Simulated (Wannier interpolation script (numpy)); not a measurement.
# How LaZn turns charge current into spin current

LaZn, cubic, space group Pm3̄m (No. 221); a = 3.750 Å. The sum runs over 68 × 68 × 68 k-points of a Wannier model, built from a PBE run with spin–orbit coupling in the unnamed code on 4 × 4 × 4 points, with Fermi occupations at 300 K. The component σ^z_xy gives the flow along x of spin along z when the field points along y; the unit is (ħ/e) S/cm, and numbers given in ħ/2e are twice as large. In this cubic crystal one number holds for every such set of perpendicular axes, up to the sign.

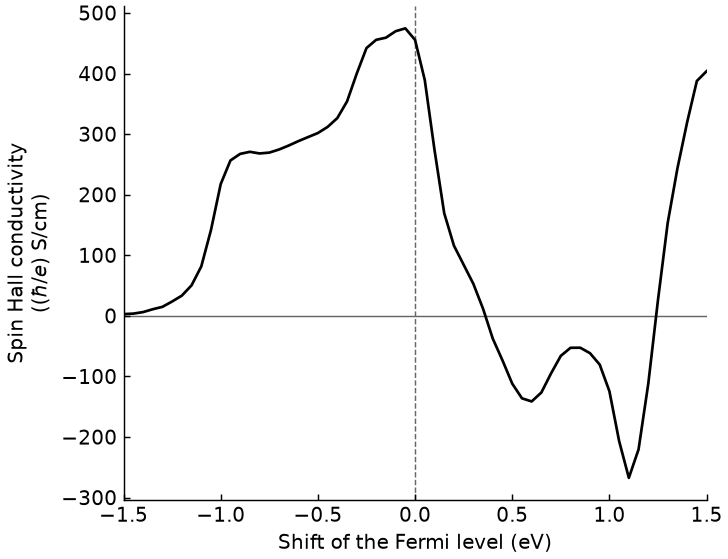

The spin Hall conductivity of the neutral crystal, at zero shift, is 456 (ħ/e) S/cm. It is sensitive to the filling: within 0.1 eV to either side it ranges from 274 to 475 (ħ/e) S/cm. The sign changes at about +0.35 and +1.25 eV. Other potentials or Wannier functions can move such values by a tenth or more. Small kinks in the curve can come from the finite mesh. Moving along the axis means filling or emptying the same bands, so it only hints at what an alloy would do. What impurities add to the effect isn't part of this sum. Whether LaZn has this structure at room temperature isn't tested here.

Unless a measurement is named, the values are calculated.

The run (Wannier interpolation script, sums over meshes up to 68×68×68, PBE, spin-orbit, LaZn, 2 atoms, k-mesh 4×4×4, cutoff 420 eV) took 87 s on 4 threads of Intel Xeon Platinum 8488C (Sapphire Rapids), shared host. The earlier runs whose files it reads are not counted.
